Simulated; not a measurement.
# The AlP/InP superlattice along [001]: levels across the interface, part 2 of 3

How do the two sides of the AlP/InP superlattice along [001] line up? Spin–orbit coupling is left out of the bands throughout.

DFT, LDA, plane-wave PAW, scalar-relativistic; PAW set soft_1.

So far: Set-up; Relaxing the atoms.

### Step 3. Layer-resolved bands, DOS and potential

The main run: states along the in-plane path, weighed by the side they lie on, with the projected DOS and the planar potential.

Contents of input.yaml:

```yaml
crystal:
  lattice:
    - [4.1443528445, 0.0, 0.0]
    - [0.0, 4.1443528445, 0.0]
    - [0.0, 0.0, 21.4025983566]
  atoms:
    - { symbol: Al, position: [0.0, 0.0, -0.004841879] }
    - { symbol: P, position: [0.5, 0.0, 0.05251907] }
    - { symbol: Al, position: [0.5, 0.5, 0.1099823503] }
    - { symbol: P, position: [0.0, 0.5, 0.1675846228] }
    - { symbol: Al, position: [0.0, 0.0, 0.2251276967] }
    - { symbol: P, position: [0.5, 0.0, 0.2827412107] }
    - { symbol: Al, position: [0.5, 0.5, 0.340184783] }
    - { symbol: P, position: [0.0, 0.5, 0.3968270605] }
    - { symbol: In, position: [0.0, 0.0, 0.465074053] }
    - { symbol: P, position: [0.5, 0.0, 0.5327745247] }
    - { symbol: In, position: [0.5, 0.5, 0.6002012291] }
    - { symbol: P, position: [0.0, 0.5, 0.6677547825] }
    - { symbol: In, position: [0.0, 0.0, 0.7352695418] }
    - { symbol: P, position: [0.5, 0.0, 0.8027827461] }
    - { symbol: In, position: [0.5, 0.5, 0.8703798634] }
    - { symbol: P, position: [0.0, 0.5, 0.9385404713] }
kpoints:
  mp_grid: { grid: [6, 6, 2] }
scf:
  occupations: { method: fermi_dirac, width: 0.02 }
  n_extra_bands: 19
hamiltonian:
  xc: lda
  pseudopotentials: { kind: paw, paw: { folder: soft_1 }, xc_functional: pbe }
output:
  forces: true
  stress: true
  write_potential: true
  volumetric_format: []
  dos:
    projected: true
    de: 0.05
    e_range: [-30, 12]
    nscf_kmesh: { grid: [10, 10, 2] }
    method: { smearing: { sigma: 0.1, scheme: gaussian } }
  eigenstates:
    kpoints:
      - [0.5, 0.5, 0.0]
      - [0.46428571, 0.46428571, 0.0]
      - [0.42857143, 0.42857143, 0.0]
      - [0.39285714, 0.39285714, 0.0]
      - [0.35714286, 0.35714286, 0.0]
      - [0.32142857, 0.32142857, 0.0]
      # [... 26 more points ...]
      - [0.5, 0.4, 0.0]
      - [0.5, 0.45, 0.0]
    e_range: [-8.0, 6.0]
    unfold:
      supercell_matrix: [[1, 0, 0], [0, 1, 0], [0, 0, 1]]
      layers: { axis: 3, edges: [0.11264, 0.29018, 0.60273, 0.79018] }
```

On the command line:

```console
$ dft run input.yaml --threads 4 --pin off --max-ram 11264MiB --backend cpu --events-out ev --progress --plain --runs-dir out
```

Numbers of over 12 decimals in the logs are rounded to 6 here.

What it wrote:

```text
[...]
Crystal: 16 atoms, lattice volume = 367.604 Å³
Basis set: ecut = 420 eV, 7143 PW (Γ)
Bands: 71, of which v1, the nominal top of the filled ones, is band 52 counted from 1 (51 counted from 0)
Symmetry: 4 space group operations
[...]
k-points: 32 of 72
[...]
SCF iter   1: F=—  HF=-29696.348247 eV  |F-HF|=—  |Δ(HF+E_count)|=         —  Δρ=3.73e-2  dr2=7.70e0  ethr=3.10e-3  ⟨swp⟩=8.8  Hψ=11766  notcnv=0  defer=69
[...]
SCF iter   8: F=-29693.912170 eV  HF=-29693.912170 eV  |F-HF|=1.00e-8  |Δ(HF+E_count)|=   1.14e-8  Δρ=1.88e-6  dr2=1.51e-8  ethr=9.62e-11  ⟨swp⟩=22.6  Hψ=20960  notcnv=0
SCF 1 converged in 8 iterations: F = -29693.912170 eV  dr2 = 1.51e-8
[...]
NSCF: frozen V_eff on 72 k-points
[...]
SCF converged after 8 iterations
Free energy (F): -29693.912170 eV
[...]
Internal energy: -29693.912170 eV  (E = F + TS)
E sigma→0 (E₀):  -29693.912170 eV
Fermi energy:    6.398662 eV
[...]
--- Forces (eV/Å), atoms counted from 1 ---
  atom   1  Al     0.00000000     0.00000000    -0.01659753
  atom   2  P      0.00000000     0.00000000     0.00013144
  atom   3  Al     0.00000000     0.00000000     0.01356089
  atom   4  P      0.00000000     0.00000000    -0.00540475
  atom   5  Al     0.00000000     0.00000000     0.00970465
  atom   6  P      0.00000000     0.00000000    -0.00584453
  atom   7  Al     0.00000000     0.00000000     0.00791592
  atom   8  P      0.00000000     0.00000000     0.00184506
  atom   9  In     0.00000000     0.00000000     0.00863813
  atom  10  P      0.00000000     0.00000000    -0.02912762
  atom  11  In     0.00000000     0.00000000     0.01172910
  atom  12  P      0.00000000     0.00000000    -0.00299983
  atom  13  In     0.00000000     0.00000000     0.00014650
  atom  14  P      0.00000000     0.00000000     0.00777560
  atom  15  In     0.00000000     0.00000000    -0.00933042
  atom  16  P      0.00000000     0.00000000     0.00786089
  max |Σ_I F_I| component: 3.52e-6 eV/Å
--- Stress (GPa, compression-positive) ---
       -3.941039       0.000000       0.000000
        0.000000      -3.920692       0.000000
        0.000000       0.000000       0.027813
  P = ⅓ Tr σ = -2.6113 GPa (-26.113 kbar)
--- Band table (eV; the first three rows and the last of 32) ---
  k-point 0: bands = [... 48 lower, 5.2680, 5.8618, 5.8638, 6.0042, 6.7971, 6.9431, 7.2177, 7.4730, ... 15 higher]
  k-point 1: bands = [... 48 lower, 5.4362, 5.6022, 5.8200, 5.8221, 6.8272, 6.9254, 7.3689, 7.5329, ... 15 higher]
  k-point 2: bands = [... 48 lower, 5.5297, 5.5839, 5.6190, 5.7650, 7.1769, 7.6673, 7.9141, 8.0447, ... 15 higher]
  k-point 31: bands = [... 48 lower, 3.7434, 3.7619, 3.7882, 3.7884, 7.8324, 7.8393, 7.9812, 8.0003, ... 15 higher]
```

Elapsed: 77 s, on 4 threads of Intel Xeon Platinum 8259CL at 2.50GHz (Skylake/Cascade Lake), shared host; peak memory 1.6 GiB.

Numbers from this step:

```yaml
gap_on_the_k_mesh: 0.7929 eV
zero_of_energy: valence-band maximum
share_of_occupied_states_in_no_projected_shell: 0.0039 of the occupied states in the window
```

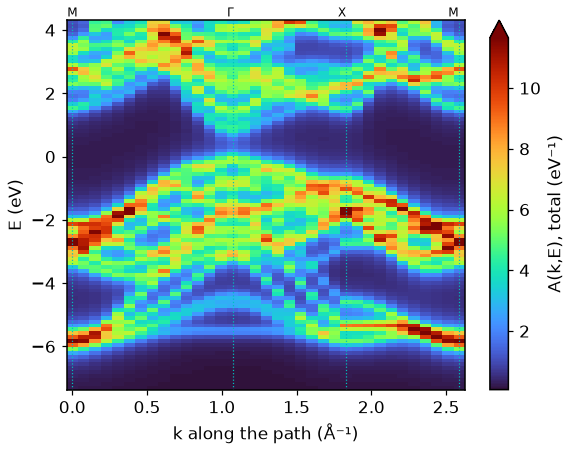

A(k,E), total over k along the path and E. Zero: valence-band maximum.

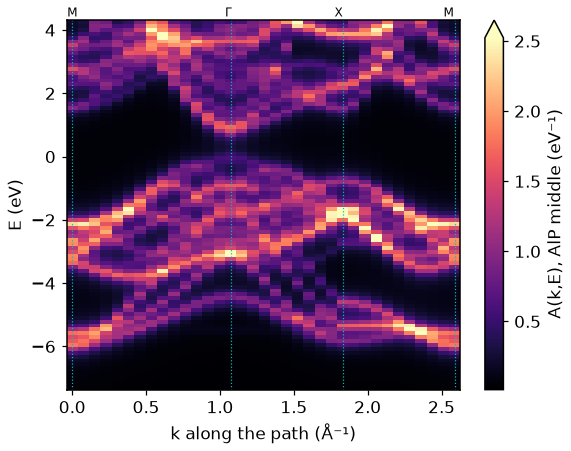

A(k,E), AlP middle over k along the path and E. Zero: valence-band maximum.

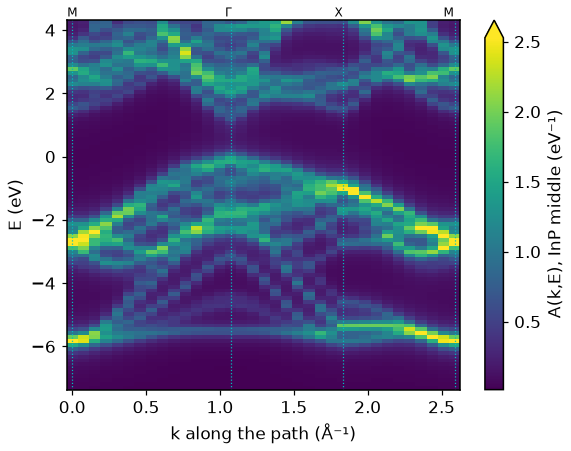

A(k,E), InP middle over k along the path and E. Zero: valence-band maximum.

Peaks of A(k,E) at the labelled points: for each region the eleven nearest the zero at most, each over 6 % of that point's highest, less those above the energy where the solved bands run out; weight and spread sum the levels within three half widths or 0.3 eV, so near peaks share levels. Peaks of the spectral function, the first 40 of 84 rows:

```csv
point,weight on,E (eV),A (1/eV),weight near the peak,rms spread of levels (eV)
M,total,-5.81,11.7,8,0.143
M,total,-3.09,7.825,12,0.255
M,total,-2.69,17.98,10,0.162
M,total,-2.15,9.852,4,0.012
M,total,1.55,4.655,2,0.002
M,total,2.29,5.407,2,0.002
M,total,2.77,9.443,4,0.006
M,total,3.35,6.5,4,0.109
M,total,3.49,6.304,4,0.109
M,AlP middle,-5.59,1.767,1.563,0.182
M,AlP middle,-3.31,1.939,1.223,0.116
M,AlP middle,-3.13,1.886,1.896,0.27
M,AlP middle,-2.69,2.159,1.414,0.2
M,AlP middle,-2.15,2.325,1.012,0.011
M,AlP middle,1.55,0.956,0.421,0.002
M,AlP middle,2.31,0.712,0.314,0.198
M,AlP middle,2.77,1.547,0.663,0.005
M,AlP middle,3.53,1.393,0.722,0.091
M,InP middle,-5.81,2.733,1.375,0.067
M,InP middle,-2.69,4.429,2.225,0.116
M,InP middle,-2.17,1.272,0.44,0.011
M,InP middle,1.55,0.739,0.308,0.002
M,InP middle,2.29,1.206,0.463,0.002
M,InP middle,2.77,1.904,0.801,0.004
M,InP middle,3.33,1.432,0.763,0.101
Γ,total,-2.31,6.089,4,0.184
Γ,total,-1.73,8.309,6,0.17
Γ,total,-0.93,6.792,4,0.108
Γ,total,-0.77,6.685,4,0.108
Γ,total,-0.13,6.241,3,0.067
Γ,total,0.89,4.528,3,0.174
Γ,total,1.23,4.4,5,0.279
Γ,total,1.47,5.679,3,0.126
Γ,total,2.09,5.388,4,0.17
Γ,total,2.35,5.732,5,0.238
Γ,total,2.67,4.938,4,0.201
Γ,AlP middle,-2.71,1.267,1.811,0.278
Γ,AlP middle,-2.33,0.959,0.608,0.183
Γ,AlP middle,-1.75,1.422,1.087,0.187
Γ,AlP middle,-1.43,1.265,1.087,0.187
```

The DOS has structure finer than the step of the table below, so its rows give means over 1 eV, whole bins alone (the curve runs from -16.1 to 4.02 eV). Peaks (eV: height): total -14.0: 120, -5.6: 16.4; P 3p -5.6: 8.05, -1.8: 10.4, -1.3: 9.57, 2.8: 3.16; P 3s -14.3: 1.55, -9.7: 7.44, 2.7: 1.67; Al 3p -9.7: 1.95, -5.5: 0.657, -1.8: 1.88, 2.7: 2.22; In 5p -9.2: 1.68, -5.6: 0.745, -2.1: 1.85, 2.7: 2.31.

Table of DOS by E, zero at the valence-band maximum; means over each step; 7 of 8 lines; values in states/eV/cell:

```csv
E (eV),total,P 3p,P 3s,Al 3p,In 5p,In 5s,Al 3s
-15,0.0308,4.4e-5,0.00158,4.9e-6,2.9e-4,3.6e-5,0
-14,40.0,0.255,0.372,0.0133,0.0705,0.0153,0.00373
-13,0,0,0,0,0,0,0
-12,0.175,0.00205,0.0912,0.00879,0.00461,0.0208,0.0467
-11,3.24,0.0991,1.63,0.412,0.258,0.368,0.420
-10,9.12,0.212,5.29,1.41,0.929,0.569,0.462
-9,3.46,0.0367,2.18,0.246,0.679,0.110,0.0297
-8,0,0,0,0,0,0,0
-7,0,0,0,0,0,0,0
-6,4.29,2.13,0.0993,0.169,0.190,1.18,0.488
-5,7.54,3.83,0.491,0.429,0.302,1.14,1.28
-4,3.57,1.96,0.342,0.469,0.174,0.312,0.272
-3,9.54,5.90,0.269,1.47,1.31,0.242,0.250
-2,12.7,8.75,0.207,1.55,1.69,0.198,0.171
-1,9.22,7.08,0.0857,0.692,1.07,0.0711,0.0580
0,1.11,0.944,0.00661,0.0322,0.0955,0.00302,0.00335
1,0.467,0.0588,0.0522,0.184,0.0206,0.0206,0.0846
2,6.29,1.04,1.00,1.28,0.943,0.738,0.655
3,10.7,2.38,1.19,1.73,1.60,1.29,0.963
```

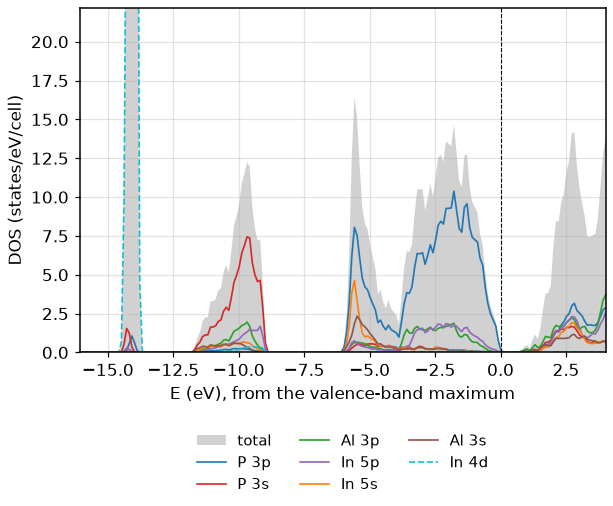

DOS against E. The peaks of deep states run off the scale.

Sums over each group's atoms; a table of it gives point samples, which can step over narrow peaks. The DOS of the group by E, zero at the valence-band maximum; 7 of 16 lines; values in states/eV:

```csv
E (eV),other atoms: P 3p,other atoms: P 3s,other atoms: Al 3p,other atoms: In 5p,AlP middle: P 3p,InP middle: P 3p,other atoms: In 5s
-16,0,0,0,0,0,0,0
-14,0.533,0.148,0.0213,0.0367,6.7e-6,0.190,0.00798
-12,1.6e-5,0.00139,5.5e-5,4.7e-5,2.1e-6,1.4e-6,3.2e-4
-10,0.180,4.09,1.14,0.664,0.0277,0.0279,0.459
-8,0,0,0,0,0,0,0
-6,0.368,0.00892,0.0238,0.0226,0.0652,0.0526,0.185
-4,0.997,0.249,0.141,0.0819,0.191,0.150,0.210
-2,6.95,0.138,1.29,1.35,1.26,1.14,0.134
0,0.272,0.00125,0.00478,0.0229,0.0307,0.0649,6.1e-4
2,0.707,0.753,0.994,0.670,0.0991,0.107,0.496
```

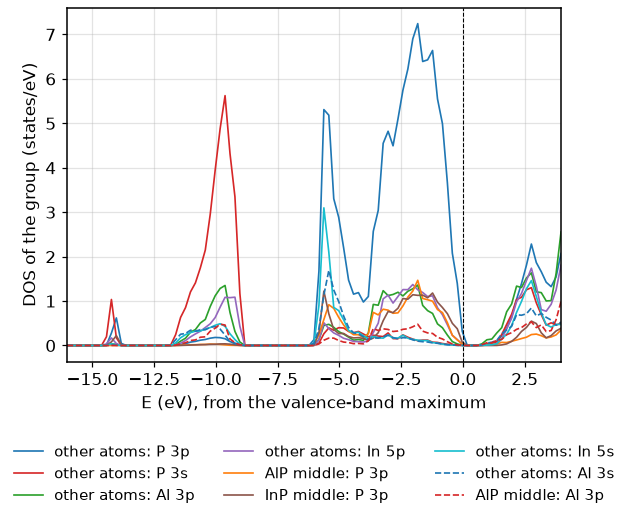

DOS of the group, plotted against E.

Simulated valence spectra by photon energy, shown to 13 eV, since a deeper line would dwarf them at some energies; the 100 % can be that line's tail at the edge; this run's widths, added to any smearing of the DOS itself: Gaussian 0.15 eV, Lorentzian 0.05 eV. Intensity against binding energy, zero at the valence-band maximum; values in % of the maximum within 13 eV:

```csv
binding energy (eV),21.2 eV,150 eV,1486.7 eV,8047.8 eV,9251.7 eV
-1,0.325,0.345,0.191,0.104,0.101
0,4.80,4.92,1.76,0.731,0.690
1,72.4,72.3,25.1,12.5,12.1
2,96.0,95.4,34.0,20.4,20.0
3,68.8,69.6,28.5,21.5,21.6
4,14.8,19.2,11.2,11.7,12.0
5,39.3,49.6,29.1,33.3,34.6
6,6.43,7.95,4.99,7.11,7.54
7,0.338,0.505,0.609,0.477,0.479
8,0.244,0.507,0.828,0.585,0.574
9,6.98,16.3,23.6,21.3,21.1
10,21.9,65.5,76.8,79.2,79.5
11,7.51,21.9,26.3,29.2,29.6
12,-,0.955,3.78,1.60,1.48
```

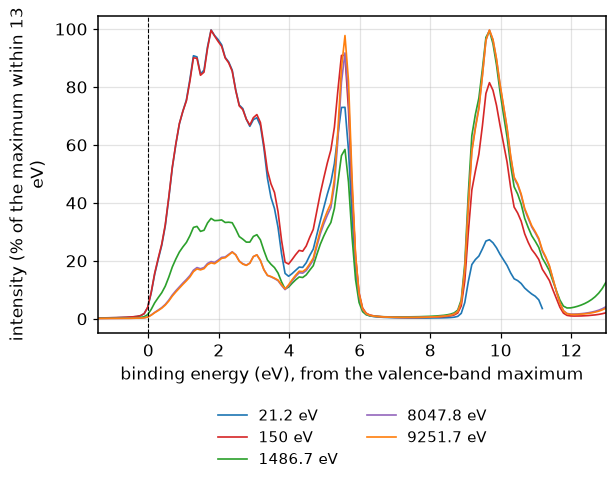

Intensity against binding energy.

Maxima picked by a test of local sharpness, so broad peaks and shoulders can be missing; peaks within 0.45 eV of a curve's cut are left out. Valence peaks, by row:

```csv
photon energy (eV),binding energy (eV),height (% of the maximum within 13 eV),main shell,its share (%)
21.2,9.655,27.45,P 3s,41.5
21.2,5.556,74.76,P 3p,82.32
21.2,3.055,69.63,P 3p,77.65
21.2,2.006,96.38,P 3p,81.83
21.2,1.806,100,P 3p,83.24
21.2,1.306,92.17,P 3p,84.6
150,14.06,646.6,In 4d,98.34
150,9.655,81.7,P 3s,82.54
150,5.556,93.18,P 3p,71.21
150,3.055,70.64,P 3p,82.51
150,1.806,100,P 3p,89.75
150,1.306,91.47,P 3p,91.91
1487,14.06,4241,In 4d,99.86
1487,9.655,100,P 3s,73.69
1487,5.556,59.45,In 5s,44.01
1487,3.055,29.16,P 3p,48.03
1487,2.055,34.27,P 3p,58.96
1487,1.806,34.64,P 3p,62.26
1487,1.355,32.25,P 3p,62.31
8048,14.06,1348,In 4d,99.62
8048,9.655,100,P 3s,75.61
8048,5.556,91.92,In 5s,78.72
8048,3.055,22.22,In 5p,32.99
8048,2.405,23.15,In 5p,37.15
8048,1.355,17.68,In 5p,42.97
9252,14.06,1178,In 4d,99.57
9252,9.655,100,P 3s,75.2
9252,5.556,97.83,In 5s,80.67
9252,3.055,22.24,In 5p,33.05
9252,2.405,23.04,In 5p,37.44
9252,1.355,17.2,In 5p,44.3
```

The planar mean, electrostatic potential oscillates, so the rows of the table below give means over windows of 2 Å about each position, cut where the curve ends. Its maxima inside the range that stand out by 2 % of the span (Å: eV): 2.4: -0.219, 4.8: -0.253, 7.3: -0.225, 9.2: -2.43, 10.7: -2.45, 12.0: -2.50, 13.7: -2.49, 15.0: -2.49, 16.5: -2.48, 17.8: -2.46, 19.5: -2.48. Its minima: 1.2: -4.34, 3.6: -4.34, 6.1: -4.34, 8.5: -4.09, 10.0: -4.17, 11.4: -3.74, 12.8: -4.14, 14.3: -3.75, 15.8: -4.16, 17.2: -3.73, 18.6: -4.16, 20.2: -4.09.

From the valence-band maximum. Table of planar mean, electrostatic potential by z; means over each step:

```csv
z (Å),"planar mean, electrostatic potential (eV)"
0,-2.57
2,-2.26
4,-2.73
6,-3.01
8,-2.48
10,-3.21
12,-3.38
14,-3.16
16,-3.30
18,-3.43
20,-3.13
```

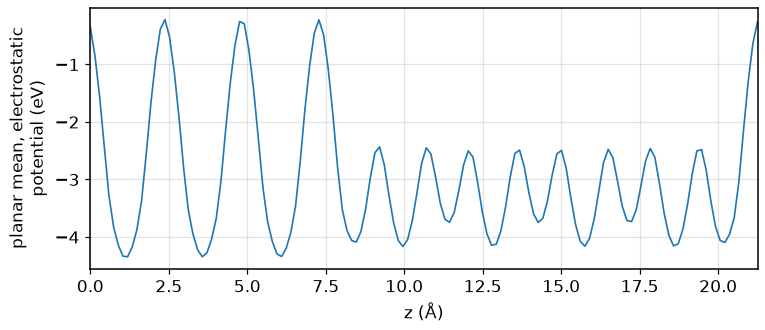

Planar mean, electrostatic potential against z.

The intensity has structure finer than the step of the table below, so its rows give means over 1 eV, whole bins alone (the curve runs from -16.1 to 1.42 eV). Peaks (eV: height): Al K-beta -9.9: 86.3, -2.1: 100.0; Al K-beta, E along x -9.9: 97.0, -2.2: 105; Al K-beta, E along y -9.9: 97.1, -2.2: 105; Al K-beta, E along z -9.9: 64.8, -5.3: 33.0, -2.0: 92.0; Al L2,3 -10.1: 28.4, -5.4: 99.0.

Shapes are the site's partial DOS without matrix elements, which overweights lines from ligand s bands. Intensity against emission energy less the core level's binding energy, zero at the valence-band maximum; means over each step; 7 of 10 lines; values in % of the unpolarised maximum:

```csv
emission energy less the core level's binding energy (eV),Al K-beta,"Al K-beta, E along x","Al K-beta, E along y","Al K-beta, E along z","Al L2,3",P K-beta,"P K-beta, E along x"
-15,0.712,0.771,0.772,0.592,0.00747,0.708,0.707
-14,1.51,1.64,1.65,1.24,0.186,2.46,2.48
-13,1.62,1.75,1.75,1.34,0.00793,0.700,0.712
-12,5.13,5.55,5.56,4.27,2.67,0.708,0.721
-11,30.1,32.7,32.7,25.0,20.7,1.75,1.79
-10,74.7,83.2,83.3,57.7,22.8,2.78,2.82
-9,26.3,27.4,27.4,24.0,1.86,1.79,1.81
-8,4.15,4.38,4.38,3.69,0.0159,1.92,2.00
-7,3.40,3.56,3.56,3.07,0.0298,4.18,4.46
-6,14.5,15.1,15.1,13.3,25.4,26.5,28.9
-5,28.4,28.4,28.4,28.4,62.8,43.1,45.1
-4,39.2,39.6,39.7,38.4,14.0,34.6,35.8
-3,90.4,96.4,96.4,78.5,12.6,69.7,72.3
-2,94.3,98.5,98.4,86.0,8.49,95.8,95.3
-1,47.8,47.3,47.2,48.8,2.93,76.7,70.0
0,9.05,8.97,8.96,9.23,0.188,22.0,19.1
```

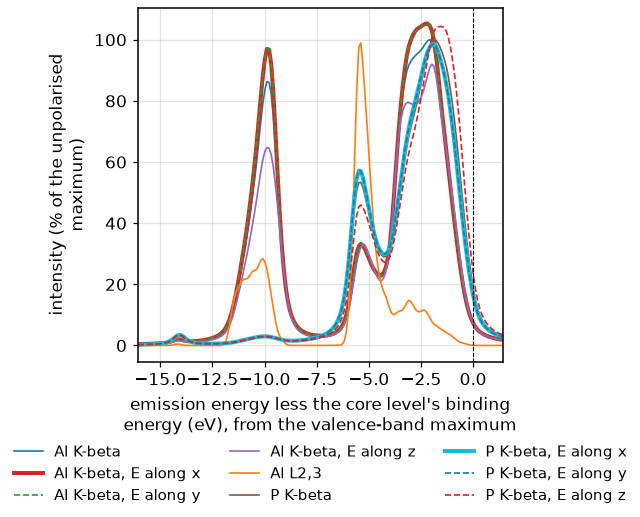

Intensity against emission energy less the core level's binding energy.

Sums over each group's atoms; left-over states aren't shared out by site. Site centres, by row:

```csv
group,element,shell,occupied states,centre of occupied part (eV),centre up to the window's top (eV)
AlP middle,P,3s,1.367,-9.321,-7.046
AlP middle,P,3p,3.974,-2.882,-2.214
AlP middle,Al,3s,0.8725,-6.211,-2.747
AlP middle,Al,3p,1.729,-4.947,-1.683
InP middle,P,3s,1.402,-9.213,-6.805
InP middle,P,3p,3.824,-2.825,-1.903
InP middle,In,5s,1.057,-6.215,-2.907
InP middle,In,5p,1.693,-4.601,-1.944
InP middle,In,4d,9.976,-13.95,-13.93
other atoms,Al,3s,2.609,-6.247,-2.823
other atoms,Al,3p,5.18,-4.976,-1.761
other atoms,P,3s,8.304,-9.272,-6.953
other atoms,P,3p,23.4,-2.859,-2.06
other atoms,In,5s,3.175,-6.201,-2.904
other atoms,In,5p,5.086,-4.585,-1.887
other atoms,In,4d,29.93,-13.95,-13.94
```

The spectra weight each projected shell by its atomic cross section (Dirac–Hartree–Slater) and angular factor, for unpolarised light with the analyser at 54.7° from the beam. Broadening, on top of any smearing of the DOS itself: a Gaussian of 0.15 eV and a Lorentzian of 0.05 eV plus 0 times the binding energy (full widths), Fermi edge at 300 K. Curves are cut 10 eV under the photon energy, above any shell that the free atom's threshold puts out of reach, or at the lower edge of the window: 11.2 eV at 21.2 eV, 16.1 eV at 150 eV, 16.1 eV at 1486.7 eV, 16.1 eV at 8047.8 eV and 16.1 eV at 9251.7 eV. Dipole terms alone, which is rough above 3 keV; no background, satellites or final-state effects.

(Part 2 of 3 ends here.)

[Logs are printed without paths, hosts, clocks, repeated set-up lines and the standing remarks that a program may print on its own settings, such as how far it seeks lower states.]

[Hosts, paths, dates, database ids (printed as entryN), source tags and the programs' standing remarks are cut or masked in the printed files.]

[Maps of the electrostatic potential energy from the program leave out the sawtooth potential of an applied field or a dipole correction, so their vacuum need not be flat; work functions include it.]
